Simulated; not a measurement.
**Ti: a line through a two-coordinate scan**

How does the energy of Ti (Im-3m, No. 229; 2 atoms in the cell) vary with amplitude of mode 4 (214 cm⁻¹), at amplitude of mode 5 (214 cm⁻¹) = −0.039 Å?

Method: DFT PBE, scalar-relativistic, plane waves, PAW.

3 further runs of the same task are left out: 3 set aside as unsound or not needed.

### Step 1. The structure to begin with

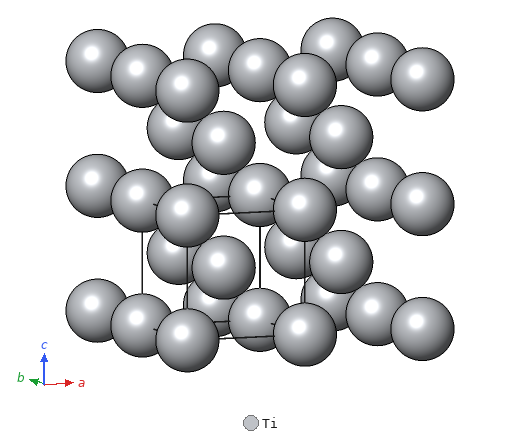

The starting structure, seen slightly off an axis (titanium light grey). 2×2×2 cells are drawn. Atoms on the faces are drawn again on the opposite ones. The cell drawn here is the conventional one.

As a file:

```
Ti
1.0
    -1.62762    1.62762    1.62762
     1.62762   -1.62762    1.62762
     1.62762    1.62762   -1.62762
Ti
1
Direct
  0.00000 0.00000 0.00000
```

This cell was relaxed beforehand with the same method: volume 17.25 Å³/atom, gap on the mesh none (metal).

### Step 2. Plan of the line

The energy is mapped over two normal modes frozen in (zone-centre modes of the cell shown, which folds in the wave vector (1/2, 1/2, 1/2) of the primitive cell).

- amplitude of mode 4 (214 cm⁻¹), largest displacement: 11 values from −0.193 to 0.193 Å
- amplitude of mode 5 (214 cm⁻¹), largest displacement: 11 values from −0.193 to 0.193 Å

Nothing else is relaxed (the cell and all other modes fixed). Energies count from the relaxed high-symmetry cell. Points are written as (first, second).

The modes come from a phonon run on the reference cell, made beforehand.

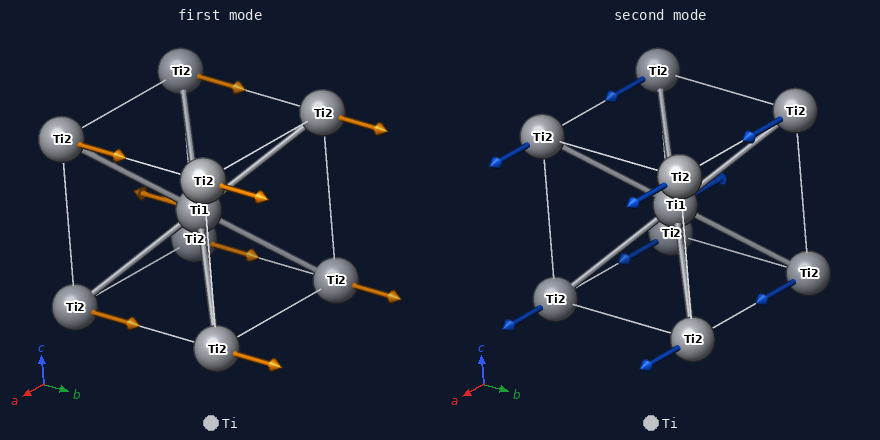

The reference structure; its two panels give the patterns of the first and the second mode as arrows.

The patterns, per unit of each coordinate (Å):

```csv
atom,x1,y1,z1,x2,y2,z2
Ti1,1.000,0.000,0.000,0.000,1.000,0.000
Ti2,-1.000,0.000,0.000,0.000,-1.000,0.000
```

### Step 3. The run at (−0.193 Å, −0.039 Å)

Contents of input.yaml:

```yaml
crystal:
  lattice:
    - [0.0, -3.2552372153, 0.0]
    - [-3.2552372153, 0.0, 0.0]
    - [0.0, 0.0, -3.2552372153]
  atoms:
    - { symbol: Ti, position: [0.5118578148, 0.559289074, 0.5] }
    - { symbol: Ti, position: [-0.0118578148, -0.059289074, 0.0] }
basis:
  ecutwfc: 520.0
kpoints:
  mp_grid: { grid: [14, 14, 14] }
hamiltonian:
  xc: pbe
  pseudopotentials: { kind: paw, paw: { folder: soft_1 } }
scf:
  occupations: { method: gaussian, width: 0.15 }
output:
  forces: true
  stress: true
  eigenvalues: true
```

Started as:

```
> dft run input.yaml --threads 2 --pin off --max-ram 4096MiB --backend cpu --events-out ev --progress --plain --runs-dir out
```

Output (excerpt; [...] marks lines left out):

```text
Warning: RAYON_NUM_THREADS=2 ignored (pool sized by the plan → 2); use --threads N
[...]
Pseudopotentials: kind: paw
Pseudopotential: Ti, paw, valence charge 12, recommended cutoff 420 eV (normal), <dir>
Functional definition: PBE
[...]
Crystal: 2 atoms, lattice volume = 34.494 Å³
Basis set: ecut = 520 eV, 925 PW (Γ), exchange–correlation on 50×50×50 points (8 copies of the dense FFT grid, shifted against one another)
Bands: 16, of which v1, the nominal top of the filled ones, is band 12 counted from 1 (11 counted from 0)
Symmetry: 4 space group operations
Space group: P21/m (ITA 11), of the structure as read, at distance tolerance 3.3e-5 Å
k-points: 800 of 2744
[...]
SCF iter   1: F=—  HF=-4999.091652 eV  |F-HF|=—  |Δ(HF+E_count)|=         —  Δρ=5.00e-2  dr2=9.61e-1  ethr=3.10e-3  ⟨swp⟩=3.5  Hψ=49962  notcnv=0
[...]
SCF iter   7: F=-4998.780051 eV  HF=-4998.780051 eV  |F-HF|=2.25e-8  |Δ(HF+E_count)|=   4.91e-7  Δρ=8.50e-6  dr2=2.95e-8  ethr=4.17e-10  ⟨swp⟩=3.3  Hψ=51731  notcnv=0
[...]
SCF converged after 7 iterations
Free energy (F): -4998.780051 eV
[...]
E sigma→0 (E₀):  -4998.754158 eV
Entropy (-TS):   -0.051786 eV (-25.893 meV/atom)
Fermi energy:    13.107261 eV
[...]
--- Forces (eV/Å), atoms counted from 1 ---
  atom   1  Ti     1.77789453     0.52728017     0.00000000
  atom   2  Ti    -1.77789453    -0.52728017     0.00000000
[...]
--- Stress (GPa, compression-positive) ---
       -0.500214       1.218866       0.000000
        1.218872       4.937172       0.000000
        0.000000       0.000000       5.348681
  P = ⅓ Tr σ = 3.2619 GPa (32.619 kbar)
--- Band table (eV; the first three rows and the last of 800) ---
  k-point 0: bands = ["-43.3297", "-43.0140", "-19.7340", "-19.7312", "-19.5961", "-19.2169", "-19.0785", "-19.0779", "7.2699", "10.7708", "11.2856", "13.7446", "14.4121", "14.4274", "15.1117", "16.2067"]
[...]
```

Wall time 29 s (2 threads of Arm Neoverse N1, shared host); peak memory 0.73 GiB.

That is 0.363 eV from the zero.

### Step 4. Grid point (−0.154 Å, −0.039 Å)

Changes to input.yaml since step 3:

```diff
@@ -6,4 +6,4 @@
   atoms:
-    - { symbol: Ti, position: [0.5118578148, 0.559289074, 0.5] }
-    - { symbol: Ti, position: [-0.0118578148, -0.059289074, 0.0] }
+    - { symbol: Ti, position: [0.5118578148, 0.5474312592, 0.5] }
+    - { symbol: Ti, position: [-0.0118578148, -0.0474312592, 0.0] }
 basis:
```

Started as:

```
> dft run input.yaml --threads 2 --pin off --max-ram 4096MiB --backend cpu --events-out ev --progress --plain --runs-dir out
```

Output (excerpt; [...] marks lines left out):

```text
Warning: RAYON_NUM_THREADS=2 ignored (pool sized by the plan → 2); use --threads N
[...]
[... 3 set-up lines as earlier in the session ...]
[...]
Crystal: 2 atoms, lattice volume = 34.494 Å³
Basis set: ecut = 520 eV, 925 PW (Γ), exchange–correlation on 50×50×50 points (8 copies of the dense FFT grid, shifted against one another)
Bands: 16, of which v1, the nominal top of the filled ones, is band 12 counted from 1 (11 counted from 0)
[... 2 set-up lines as earlier in the session ...]
k-points: 800 of 2744
[...]
SCF iter   1: F=—  HF=-4999.233456 eV  |F-HF|=—  |Δ(HF+E_count)|=         —  Δρ=5.17e-2  dr2=1.02e0  ethr=3.10e-3  ⟨swp⟩=3.4  Hψ=49928  notcnv=0
[...]
the search or the solves at the SCF's close seem to have found levels that the self-consistency loop had missed (the run counts 1). By its estimate they hold under 1e-12 electrons; where the run keeps them, the occupations were computed again with them
[...]
SCF converged after 8 iterations
Free energy (F): -4998.906819 eV
[...]
E sigma→0 (E₀):  -4998.881327 eV
Entropy (-TS):   -0.050984 eV (-25.492 meV/atom)
Fermi energy:    13.113240 eV
[...]
--- Forces (eV/Å), atoms counted from 1 ---
  atom   1  Ti     1.48482750     0.49785623     0.00000000
  atom   2  Ti    -1.48482750    -0.49785623     0.00000000
[...]
--- Stress (GPa, compression-positive) ---
        0.657954       1.262616       0.000000
        1.262615       3.157497       0.000000
        0.000000       0.000000       3.496512
  P = ⅓ Tr σ = 2.4373 GPa (24.373 kbar)
--- Band table (eV; the first three rows and the last of 800) ---
  k-point 0: bands = ["-43.3233", "-43.0366", "-19.7066", "-19.7042", "-19.6136", "-19.2025", "-19.1128", "-19.1118", "7.2483", "10.8631", "11.1864", "13.8841", "14.3230", "14.3312", "15.3730", "16.0997"]
[...]
```

It took 45 s on 2 threads of Arm Neoverse N1, shared host; peak memory 0.73 GiB.

On the map this point reads 0.237 eV.

### Step 5. The run at (−0.116 Å, −0.039 Å)

Changes to input.yaml since step 4:

```diff
@@ -6,4 +6,4 @@
   atoms:
-    - { symbol: Ti, position: [0.5118578148, 0.5474312592, 0.5] }
-    - { symbol: Ti, position: [-0.0118578148, -0.0474312592, 0.0] }
+    - { symbol: Ti, position: [0.5118578148, 0.5355734444, 0.5] }
+    - { symbol: Ti, position: [-0.0118578148, -0.0355734444, 0.0] }
 basis:
```

Started as:

```
> dft run input.yaml --threads 2 --pin off --max-ram 4096MiB --backend cpu --events-out ev --progress --plain --runs-dir out
```

Output (excerpt; [...] marks lines left out):

```text
Warning: RAYON_NUM_THREADS=2 ignored (pool sized by the plan → 2); use --threads N
[...]
[... 3 set-up lines as earlier in the session ...]
[...]
Crystal: 2 atoms, lattice volume = 34.494 Å³
Basis set: ecut = 520 eV, 925 PW (Γ), exchange–correlation on 50×50×50 points (8 copies of the dense FFT grid, shifted against one another)
Bands: 16, of which v1, the nominal top of the filled ones, is band 12 counted from 1 (11 counted from 0)
[... 2 set-up lines as earlier in the session ...]
k-points: 800 of 2744
[...]
SCF iter   1: F=—  HF=-4999.342973 eV  |F-HF|=—  |Δ(HF+E_count)|=         —  Δρ=5.28e-2  dr2=1.06e0  ethr=3.10e-3  ⟨swp⟩=3.4  Hψ=49629  notcnv=0
[...]
SCF iter   7: F=-4999.007131 eV  HF=-4999.007131 eV  |F-HF|=6.17e-9  |Δ(HF+E_count)|=   1.13e-7  Δρ=4.69e-6  dr2=8.10e-9  ethr=4.17e-10  ⟨swp⟩=5.1  Hψ=48106  notcnv=0
[...]
SCF converged after 7 iterations
Free energy (F): -4999.007131 eV
[...]
E sigma→0 (E₀):  -4998.981912 eV
Entropy (-TS):   -0.050437 eV (-25.219 meV/atom)
Fermi energy:    13.124925 eV
[...]
--- Forces (eV/Å), atoms counted from 1 ---
  atom   1  Ti     1.10666328     0.45164897     0.00000000
  atom   2  Ti    -1.10666328    -0.45164897     0.00000000
[...]
--- Stress (GPa, compression-positive) ---
        0.866699       1.148284       0.000000
        1.148284       1.824010       0.000000
        0.000000       0.000000       2.090877
  P = ⅓ Tr σ = 1.5939 GPa (15.939 kbar)
--- Band table (eV; the first three rows and the last of 800) ---
  k-point 0: bands = ["-43.3231", "-43.0590", "-19.6890", "-19.6872", "-19.6328", "-19.1975", "-19.1442", "-19.1415", "7.2307", "10.9324", "11.1092", "13.9913", "14.2500", "14.2536", "15.5958", "16.0126"]
[...]
```

It took 29 s on 2 threads of Arm Neoverse N1, shared host; peak memory 0.72 GiB.

On the map this point reads 0.136 eV.

### Step 6. Variant: mp_grid.grid [18, 18, 18], ecutwfc left out

Changes to input.yaml since step 5:

```diff
@@ -8,6 +8,4 @@
     - { symbol: Ti, position: [-0.0118578148, -0.0355734444, 0.0] }
-basis:
-  ecutwfc: 520.0
 kpoints:
-  mp_grid: { grid: [14, 14, 14] }
+  mp_grid: { grid: [18, 18, 18] }
 hamiltonian:
@@ -19,3 +17,3 @@
   forces: true
+  eigenvalues: true
   stress: true
-  eigenvalues: true
```

Started as:

```
> dft run input.yaml --threads 2 --pin off --max-ram 4096MiB --backend cpu --events-out ev --progress --plain --runs-dir out
```

Output (excerpt; [...] marks lines left out):

```text
Warning: RAYON_NUM_THREADS=2 ignored (pool sized by the plan → 2); use --threads N
[...]
[... 3 set-up lines as earlier in the session ...]
[...]
Crystal: 2 atoms, lattice volume = 34.494 Å³
Basis set: ecut = 420 eV, 691 PW (Γ), exchange–correlation on 48×48×48 points (8 copies of the dense FFT grid, shifted against one another)
Bands: 16, of which v1, the nominal top of the filled ones, is band 12 counted from 1 (11 counted from 0)
[... 2 set-up lines as earlier in the session ...]
k-points: 1640 of 5832
[...]
SCF iter   1: F=—  HF=-4999.340355 eV  |F-HF|=—  |Δ(HF+E_count)|=         —  Δρ=5.28e-2  dr2=1.06e0  ethr=3.10e-3  ⟨swp⟩=3.1  Hψ=101647  notcnv=0
[...]
SCF iter   7: F=-4999.003855 eV  HF=-4999.003855 eV  |F-HF|=6.54e-9  |Δ(HF+E_count)|=   1.17e-7  Δρ=4.88e-6  dr2=8.25e-9  ethr=4.17e-10  ⟨swp⟩=3.9  Hψ=78826  notcnv=0
[...]
SCF converged after 7 iterations
Free energy (F): -4999.003855 eV
[...]
E sigma→0 (E₀):  -4998.978679 eV
Entropy (-TS):   -0.050352 eV (-25.176 meV/atom)
Fermi energy:    13.126647 eV
[...]
--- Forces (eV/Å), atoms counted from 1 ---
  atom   1  Ti     1.10702071     0.45146573     0.00000000
  atom   2  Ti    -1.10702071    -0.45146573     0.00000000
[...]
--- Stress (GPa, compression-positive) ---
        0.879921       1.146648       0.000000
        1.146647       1.839014       0.000000
        0.000000       0.000000       2.115558
  P = ⅓ Tr σ = 1.6115 GPa (16.115 kbar)
--- Band table (eV; the first three rows and the last of 1640) ---
  k-point 0: bands = ["-43.3208", "-43.0567", "-19.6872", "-19.6855", "-19.6309", "-19.1955", "-19.1424", "-19.1397", "7.2317", "10.9333", "11.1102", "13.9925", "14.2514", "14.2550", "15.5972", "16.0139"]
[...]
```

Wall time 45 s (2 threads of Arm Neoverse N1, shared host); peak memory 0.97 GiB.

| run | ending | energy change | pressure (GPa) | gap (eV) | force (eV/Å) | cycles | time |
| --- | --- | --- | --- | --- | --- | --- | --- |
| step 5 | converged | 0 | 1.6 | 0.00 | 1.20 | 7 | 29 s |
| variant | converged | +1.6 meV/atom | 1.6 | 0.00 | 1.20 | 7 | 45 s |

Changing the k-point mesh and cutoff moves the energy by +1.6 meV/atom. More than one kind of setting changed, and this run alone doesn't tell their shares apart. Cost: 45 s against 29 s.

[end of part 1 of 2]
